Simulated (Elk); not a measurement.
# Refractive index and extinction of CaO

Lime (CaO), cubic, space group Fm3̄m (No. 225), a = 4.813 Å. Elk computed the response with PBEsol, for independent particles, on a mesh of 17 × 17 × 17 k-points, with Lorentzian lines of 0.20 eV full width, widened afterwards by a Gaussian of 0.40 eV to dampen the ripples of the k-mesh. The curves follow from the dielectric function.

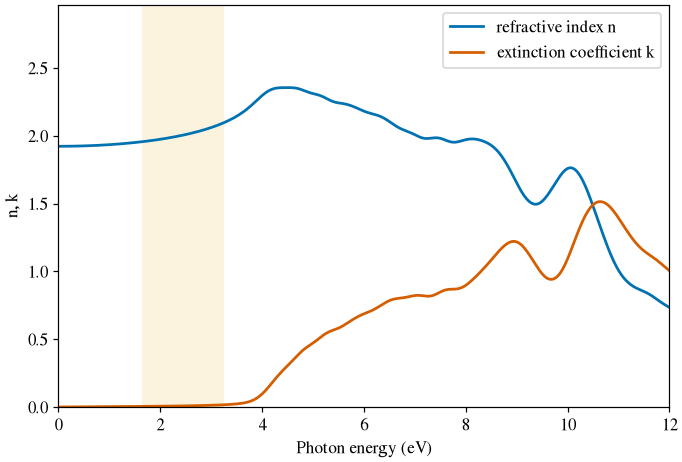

Far below the gap n is 1.92, and at 3 eV it has grown to 2.06. The smallest vertical gap on the mesh is 4.08 eV. n is largest at 4.5 eV, with 2.35. k, which sets how fast the wave dies away, is largest at 10.7 eV (1.51). Visible light is shaded. All of it lies below the calculated gap, so a perfect crystal would be colourless at this level.

Weak waves in the curves can still stem from the k-mesh. Excitons, which would raise the index near the gap, are left out. Local fields are left out too. The smallest gap of all, 3.68 eV on the mesh, is indirect; the weak absorption that sets in there needs phonons and is missing here. PBEsol as a rule gives too small a gap, and with it too large a refractive index.

Measured cost of this study's runs, whether or not they are used above (Elk, PBEsol, LAPW, CaO, 2 atoms, k-mesh 17×17×17), all on 4 threads of Arm Neoverse V2, shared host:

| run | wall time |
| --- | --- |
| SCF | 13 s |
| independent-particle spectrum | 6.9 s |

Each time is that of one step. Some steps read the files of earlier runs, which need not all be listed here.
